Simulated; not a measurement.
**How little is enough? Convergence of the optics of SrO**

Aim: the cheapest settings that give the static response of SrO within 1 % of the best run.

Program: an electronic-structure code. Level of theory: DFT, PBE, plane-wave PAW, default files, scalar-relativistic, independent-particle optical response without local fields. Results are calculated unless marked as measured.

The database entry behind the starting cell differs from later determinations by our own check (about 0.5 % short), so it need not match the best structure at ambient conditions.

## 1. Set-up

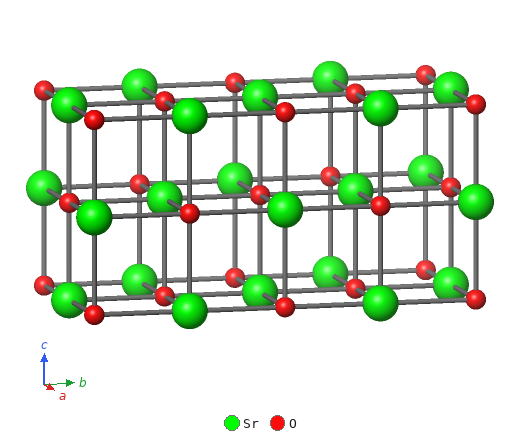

The starting structure, seen slightly off an axis (strontium green, oxygen red). 1×2×1 cells are drawn. This picture shows the conventional cell, with its axes. Some periodic images of atoms are drawn too.

## 2. Ground state and bands

The self-consistent density comes first; it also tells whether there is a gap, which decides the occupations and the need for a Drude term.

input.yaml reads:

```yaml
crystal:
  lattice:
    - [0.0, 2.5663, 2.5663]
    - [2.5663, 0.0, 2.5663]
    - [2.5663, 2.5663, 0.0]
  atoms:
    - { symbol: Sr, position: [0.5, 0.5, 0.5] }
    - { symbol: O, position: [0.0, 0.0, 0.0] }
kpoints:
  mp_grid: { grid: [8, 8, 8] }
  band_path:
    path:
      - [[0.0, 0.0, 0.0], [0.5, 0.0, 0.5], [0.5, 0.25, 0.75], [0.375, 0.375, 0.75], [0.0, 0.0, 0.0], [0.5, 0.5, 0.5], [0.625, 0.25, 0.625], [0.5, 0.25, 0.75], [0.5, 0.5, 0.5], [0.375, 0.375, 0.75]]
      - [[0.625, 0.25, 0.625], [0.5, 0.0, 0.5]]
    npoints: 5
scf:
  occupations: { method: fermi_dirac, width: 0.05 }
  n_extra_bands: 6
hamiltonian:
  xc: pbe
  pseudopotentials: { kind: paw }
output:
  forces: true
  stress: true
  populations: true
  write_bands: true
```

Started as:

```sh
> dft run input.yaml --threads 4 --pin off --max-ram 8192MiB --backend cpu --events-out ev --progress --plain --runs-dir out
```

What it wrote:

```text
[...]
Crystal: 2 atoms, lattice volume = 33.803 Å³
Basis set: ecut = 420 eV, 645 PW (Γ), exchange–correlation on 50×50×50 points (8 copies of the dense FFT grid, shifted against one another)
Bands: 14, of which v1, the nominal top of the filled ones, is band 8 counted from 1 (7 counted from 0)
[...]
Space group: Fm-3m (ITA 225), of the structure as read, at distance tolerance 3.2e-5 Å
k-points: 29 of 512
[...]
preconditioner: auto → none  [insulator: Δε(μ)=3.301 eV  Ē_g=17.448 eV  σ=0.050 eV  W_gap=1.00  n_scr=8 (ndim 8)  ℏωp=23.9 eV  f_vac=0.000  D(μ)=0.00/eV (n_scr^D=0)  ε∞_Penn≈2.9]
[...]
SCF 1 converged in 6 iterations: F = -4114.616245 eV  dr2 = 1.20e-8
[...]
SCF converged after 6 iterations
Free energy (F): -4114.616245 eV
[...]
Fermi energy:    9.686131 eV
[...]
```

Run time: 0.49 s. Hardware: 4 threads of Arm Neoverse V2, shared host; peak memory 0.27 GiB.

There is a gap, 3.31 eV on the path, so no carriers' term is needed. The cell is left with a pressure of 3.3 GPa, as it stands unrelaxed at this level.

## 3. Spectrum

The spectrum is a sum over vertical transitions between filled and empty bands at the fixed density, so many empty bands are needed.

input.yaml, the sections that differ from step 2:

```yaml
kpoints:
  mp_grid: { grid: [8, 8, 8] }
scf:
  occupations: { method: fixed }
output:
  optics:
    e_range: [0, 15]
    de: 0.05
    sigma: 0.15
    nscf_kmesh: { grid: [12, 12, 12] }
    bands: { spectra_wanted_up_to: 15 }
# crystal, hamiltonian: as in step 2
```

What it wrote:

```text
[...]
Crystal: 2 atoms, lattice volume = 33.803 Å³
Basis set: ecut = 420 eV, 645 PW (Γ)
Bands: 12, of which v1, the nominal top of the filled ones, is band 8 counted from 1 (7 counted from 0)
[...]
k-points: 29 of 512
[...]
SCF 1 converged in 9 iterations: F = -4114.616259 eV  dr2 = 5.97e-12
[...]
SCF converged after 9 iterations
Free energy (F): -4114.616259 eV
[...]
Fermi energy:    7.997521 eV
[...]
(head of the table of spectra)
# eps_inf(xx yy zz) = 3.946420 3.946420 3.946420
# eps_inf_bands = all
# eps_inf_summed_bands(xx yy zz) = 3.888891 3.888891 3.888891
# eps_inf_completed(xx yy zz) = 3.946420 3.946420 3.946420
# k_sum = mesh_cells
# eps2_relative_error = 0.0016
# eps_inf_relative_error = 0.0040
# f_sum_n_eff(xx yy zz) = 11.697832 11.697832 11.697832 of n_electrons = 16.000000
# f_sum_n_eff_momentum_only(xx yy zz) = 12.633801 12.633801 12.633801
# n_bands = 22
# n_bands_set_by = photon_energy
# valid_up_to_ev = 23.649342
# evaluated_top_ev = 61.100000
# all_electron_strengths = true
# band_completion = completed
# lanczos_steps = 7
# wanted_up_to_ev = 15.000000
# change_inside_cells = 0.0004 (estimated)
```

Elapsed: 3 s, on 4 threads; peak memory 0.51 GiB.

The Im ε, any direction has structure finer than the step of the table below, so its rows give means over 1 eV, whole bins alone (the curve runs from 0 to 15 eV). Peaks (eV: height): 7.5: 3.93, 9.3: 6.15, 13.4: 2.15.

Im ε, any direction against photon energy; means over each step:

```
photon energy (eV)  Im ε, any direction
                 2                    0
                 3               0.0681
                 4                 1.29
                 5                 2.17
                 6                 2.73
                 7                 3.30
                 8                 3.65
                 9                 4.07
                10                 4.00
                11                 2.48
                12                 1.18
                13                0.928
                14                 1.45
```

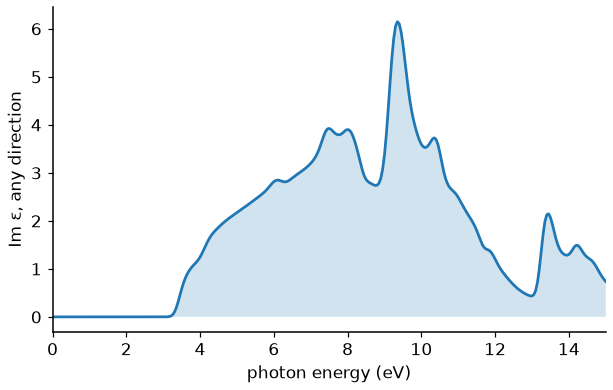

Im ε, any direction, plotted against photon energy.

## 4. K-mesh of the sum at mesh points

A plain sum over mesh points converges slowly, because sharp features of the joint density of states are sampled at few places.

input.yaml: that of step 3 with these lines changed.

```diff
@@ -20,3 +20,4 @@
     sigma: 0.15
-    nscf_kmesh: { grid: [12, 12, 12] }
+    nscf_kmesh: { grid: [5, 5, 5] }
+    kdotp_interpolation: "off"
     bands: { spectra_wanted_up_to: 15 }
```

The other runs of the series differ from it in this setting alone.

```
k-mesh of the sum at mesh points  electronic dielectric constant ε∞, mean over x, y and z (by symmetry where fewer were run)  against the last (%)  curve against the last (%)   time  memory (GiB)
                           5×5×5                                                                                       3.986                 +1.01                        51.5  1.1 s          0.26
                           6×6×6                                                                                       3.959                 +0.32                        40.3  1.2 s          0.27
                           8×8×8                                                                                       3.948                 +0.03                        24.4  1.4 s          0.28
                        11×11×11                                                                                       3.946                 +0.00                        10.8  1.8 s           0.3
                        15×15×15                                                                                       3.946                 +0.00                         4.3  2.8 s          0.35
                        20×20×20                                                                                       3.946                 +0.00                         0.0  4.8 s          0.46
```

The curve's departure is the area between Im ε of a run and of the last, over the area under the last, as far as both reach. Times are for 4 threads of Arm Neoverse V2, shared host.

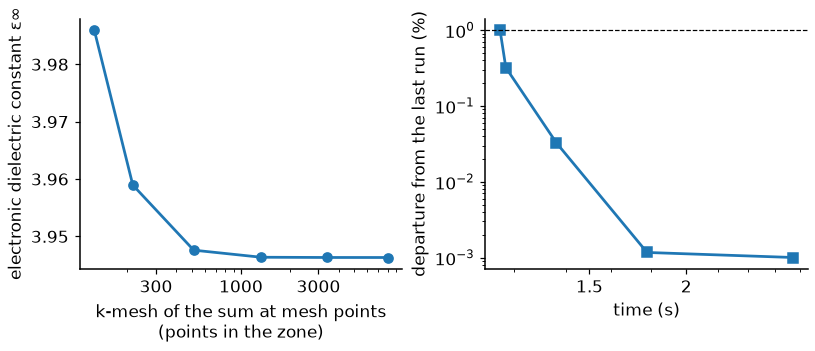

The result against the k-mesh of the sum at mesh points, and its departure from the last run against time; the dashed line marks 1 %.

The Im ε has structure finer than the step of the table below, so its rows give means over 1 eV, whole bins alone (the curve runs from 0 to 15 eV). Peaks (eV: height): 5×5×5 5.7: 6.20, 6.5: 4.44, 7.0: 4.08, 7.7: 7.00, 9.1: 10.9, 10.1: 6.58, 11.1: 5.29; 11×11×11 4.5: 2.49, 5.3: 2.94, 6.2: 3.58, 7.6: 4.17, 9.4: 6.81, 13.4: 2.44; 20×20×20 7.5: 4.10, 9.3: 6.18, 13.4: 2.14.

The runs together. Table of Im ε by photon energy; means over each step:

```
photon energy (eV)  5×5×5  11×11×11  20×20×20
                 2      0         0         0
                 3  0.182    0.0752    0.0686
                 4   1.22      1.29      1.29
                 5   1.99      2.24      2.17
                 6   3.31      2.72      2.72
                 7   2.64      3.20      3.31
                 8   3.67      3.66      3.64
                 9   4.81      4.05      4.08
                10   3.39      4.04      4.01
                11   3.00      2.50      2.47
                12  0.949      1.18      1.18
                13  0.683     0.917     0.925
                14   1.73      1.45      1.45
```

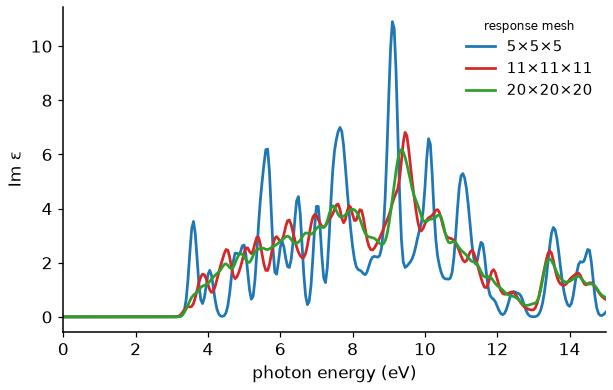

Im ε, plotted against photon energy.

From 6×6×6 on, the result stays within 1 % of the last run, at 25 % of its time. The whole curve is within 5 % from 15×15×15 on.

## 5. K-mesh with k·p interpolation

Interpolation inside the mesh's cells should converge on much coarser meshes.

input.yaml: that of step 4 with these lines changed.

```diff
@@ -20,4 +20,3 @@
     sigma: 0.15
-    nscf_kmesh: { grid: [5, 5, 5] }
-    kdotp_interpolation: "off"
+    nscf_kmesh: { grid: [4, 4, 4] }
     bands: { spectra_wanted_up_to: 15 }
```

The other runs of the series differ from it in this setting alone.

```
k-mesh with k·p interpolation  electronic dielectric constant ε∞, mean over x, y and z (by symmetry where fewer were run)  against the last (%)  main peak (eV)  curve against the last (%)   time  memory (GiB)
                        4×4×4                                                                                       3.949                 +0.06            9.36                         0.4  1.3 s          0.39
                        6×6×6                                                                                       3.946                 -0.00            9.36                         0.1  1.7 s          0.41
                        8×8×8                                                                                       3.946                 +0.00            9.36                         0.0  2.2 s          0.43
                     12×12×12                                                                                       3.946                 +0.00            9.36                         0.1    3 s          0.51
                     16×16×16                                                                                       3.946                 +0.00            9.36                         0.0    5 s          0.61
```

Times are for 4 threads of Arm Neoverse V2, shared host.

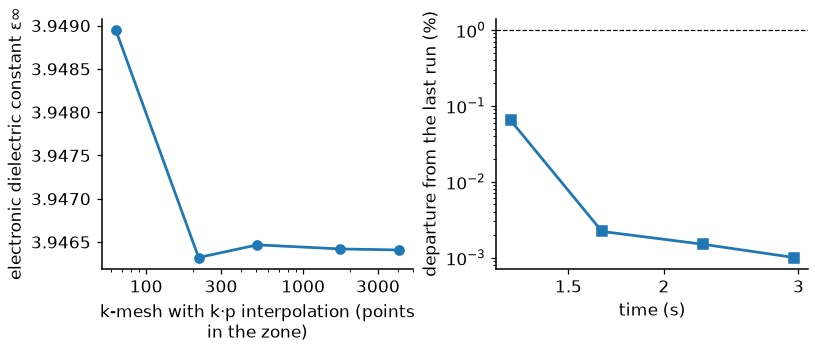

The result against the k-mesh with k·p interpolation, and its departure from the last run against time; the dashed line marks 1 %.

The Im ε has structure finer than the step of the table below, so its rows give means over 1 eV, whole bins alone (the curve runs from 0 to 15 eV). Peaks (eV: height): 4×4×4 7.5: 3.93, 9.3: 6.12, 13.4: 2.16; 8×8×8 = 16×16×16 7.5: 3.93, 9.3: 6.15, 13.4: 2.15.

The runs together. Table of Im ε by photon energy; means over each step:

```
photon energy (eV)   4×4×4  8×8×8 = 16×16×16
                 2       0                 0
                 3  0.0684            0.0680
                 4    1.29              1.29
                 5    2.17              2.17
                 6    2.72              2.73
                 7    3.30              3.30
                 8    3.65              3.65
                 9    4.06              4.07
                10    4.00              4.00
                11    2.48              2.48
                12    1.19              1.18
                13   0.934             0.927
                14    1.45              1.46
```

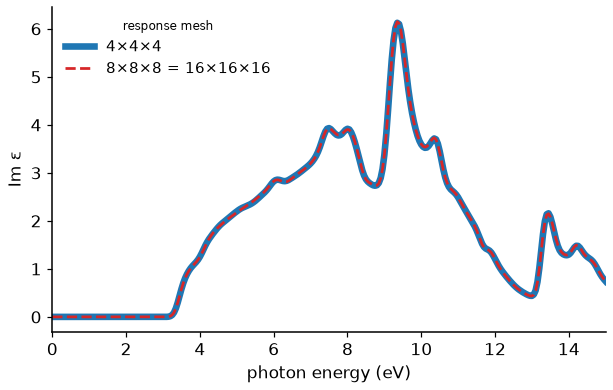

Im ε, plotted against photon energy.

Even the cheapest run, 4×4×4, lies within 1 % of the last. The whole curve is within 5 % from 4×4×4 on.

## 6. Number of bands

Each empty band adds transitions at higher energy and a little to the static response.

input.yaml: that of step 5 with these lines changed.

```diff
@@ -20,3 +20,3 @@
     sigma: 0.15
-    nscf_kmesh: { grid: [4, 4, 4] }
-    bands: { spectra_wanted_up_to: 15 }
+    nscf_kmesh: { grid: [12, 12, 12] }
+    bands: { spectra_wanted_up_to: 6 }
```

The other runs of the series differ from it in this setting alone.

```
number of bands  ε∞ from the summed bands alone  against the last (%)   time  memory (GiB)
       14 bands                           3.614                 -8.22  2.8 s          0.44
       17 bands                            3.81                 -3.26  2.9 s          0.48
       22 bands                           3.889                 -1.25    3 s          0.51
       31 bands                           3.918                 -0.50  3.3 s          0.56
       52 bands                           3.938                 +0.00  4.2 s          0.64
```

Times are for 4 threads of Arm Neoverse V2, shared host.

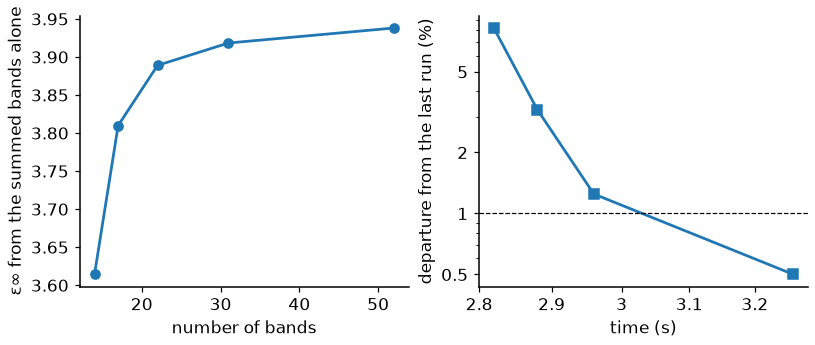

The result against the number of bands, and its departure from the last run against time; the dashed line marks 1 %.

The runs together. The Im ε, 14 bands = 22 bands = 52 bands by photon energy; read off at these points:

```
photon energy (eV)  Im ε, 14 bands = 22 bands = 52 bands
                 3                                3.9e-5
                 4                                  1.25
                 5                                  2.17
                 6                                  2.82
                 7                                  3.20
```

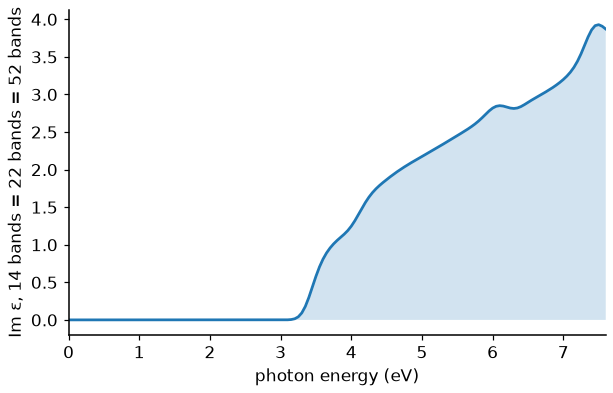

Im ε, 14 bands = 22 bands = 52 bands, plotted against photon energy.

From 31 bands on, the result stays within 1 % of the last run, at 79 % of its time. With the program's estimate for the higher bands added, the runs give 3.946 to 3.950, so the estimate removes most of this error.

## 7. Basis size

The basis has to describe filled and empty states alike.

input.yaml: that of step 6 with these lines changed.

```diff
@@ -15,2 +15,4 @@
   pseudopotentials: { kind: paw }
+basis:
+  ecutwfc: 230.0
 output:
@@ -21,2 +23,2 @@
     nscf_kmesh: { grid: [12, 12, 12] }
-    bands: { spectra_wanted_up_to: 6 }
+    bands: { spectra_wanted_up_to: 15 }
```

The other runs of the series differ from it in this setting alone.

```
basis size  electronic dielectric constant ε∞, mean over x, y and z (by symmetry where fewer were run)  against the last (%)  main peak (eV)  curve against the last (%)   time  memory (GiB)
    230 eV                                                                                       3.901                 -1.15            9.37                         4.1  2.3 s          0.48
    290 eV                                                                                       3.949                 +0.07            9.36                         1.0  2.4 s          0.49
    360 eV                                                                                       3.945                 -0.02            9.36                         0.2  2.8 s           0.5
    420 eV                                                                                       3.946                 +0.00            9.36                         0.0    3 s          0.51
    520 eV                                                                                       3.946                 -0.00            9.36                         0.0  3.8 s          0.53
    670 eV                                                                                       3.946                 +0.00            9.36                         0.0  5.3 s          0.56
```

Times are for 4 threads of Arm Neoverse V2, shared host.

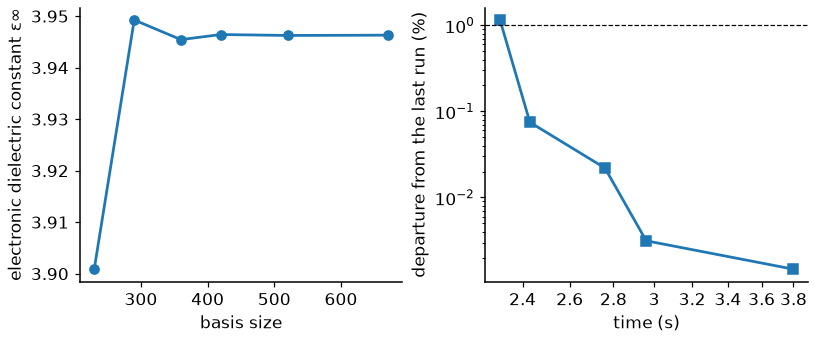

The result against the basis size, and its departure from the last run against time; the dashed line marks 1 %.

From 290 eV on, the result stays within 1 % of the last run, at 46 % of its time. The whole curve is within 5 % from 230 eV on.

## 8. K-mesh of the static perturbation run

This series holds local fields and the functional's kernel, unlike the sums above. Perturbation theory needs no empty bands, but the field response converges with the mesh more slowly than the energy.

input.yaml, the sections that differ from step 7:

```yaml
kpoints:
  mp_grid: { grid: [4, 4, 4] }
dielectric:
  field_mesh: kpoints
# crystal, scf, hamiltonian: as in step 7
# basis: removed
# output: removed
```

The other runs of the series differ from it in this setting alone.

```
k-mesh of the static perturbation run  electronic dielectric constant ε∞, mean over x, y and z (by symmetry where fewer were run)  against the last (%)    time  memory (GiB)
                                4×4×4                                                                                       3.742                 -1.53  0.68 s          0.29
                                6×6×6                                                                                       3.792                 -0.21  0.99 s           0.3
                                8×8×8                                                                                       3.799                 -0.02   1.6 s          0.33
                             10×10×10                                                                                         3.8                 +0.00   2.7 s          0.38
```

Times are for 4 threads of Arm Neoverse V2, shared host.

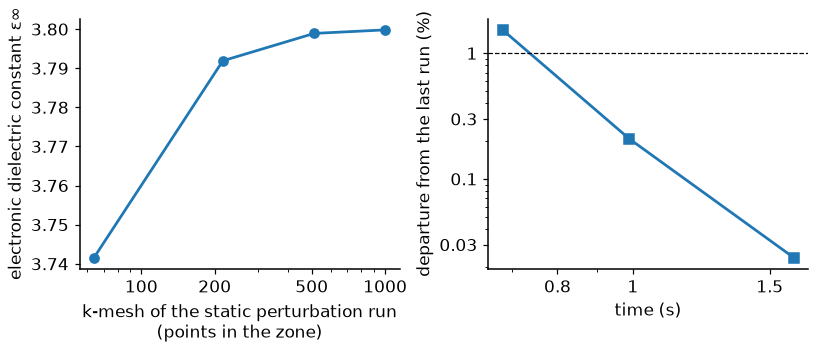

The result against the k-mesh of the static perturbation run, and its departure from the last run against time; the dashed line marks 1 %.

From 6×6×6 on, the result stays within 1 % of the last run, at 37 % of its time.

## 9. Outcome

| Item | Value |
| --- | --- |
| k-mesh of the sum at mesh points | 6×6×6 (3.959, 1.2 s) |
| k-mesh with k·p interpolation | 4×4×4 (3.949, 1.3 s) |
| number of bands | 31 bands (3.918, 3.3 s) |
| basis size | 290 eV (3.949, 2.4 s) |
| k-mesh of the static perturbation run | 6×6×6 (3.792, 0.99 s) |

**Reading.** Settings that hold the static response within 1 %: number of bands (summed bands alone): 31 bands; k-mesh of the static perturbation run: 6×6×6; basis size: 290 eV; k-mesh of the sum at mesh points: 6×6×6; k-mesh with k·p interpolation: 4×4×4. The static response is most sensitive to the number of bands (summed bands alone), where the cheapest run is off by 8.2 %. For the whole curve within 5 %: k-mesh of the sum at mesh points: 15×15×15; k-mesh with k·p interpolation: 4×4×4; basis size: 230 eV. Converging each setting alone doesn't prove that they hold together. Convergence concerns the numerics only. In the base spectrum excitons and phonon-assisted transitions are missing, and so are local fields; PBE gaps are as a rule too small, which pulls the onset down and ε∞ up. In the base run ε includes the program's bounded estimate of what the bands above those summed add.

[Logs are printed without paths, hosts, clocks, repeated set-up lines and the standing remarks that a program may print on its own settings, such as how far it seeks lower states.]

[Hosts, paths, dates, database ids (printed as entryN), source tags and the programs' standing remarks are cut or masked in the printed files.]
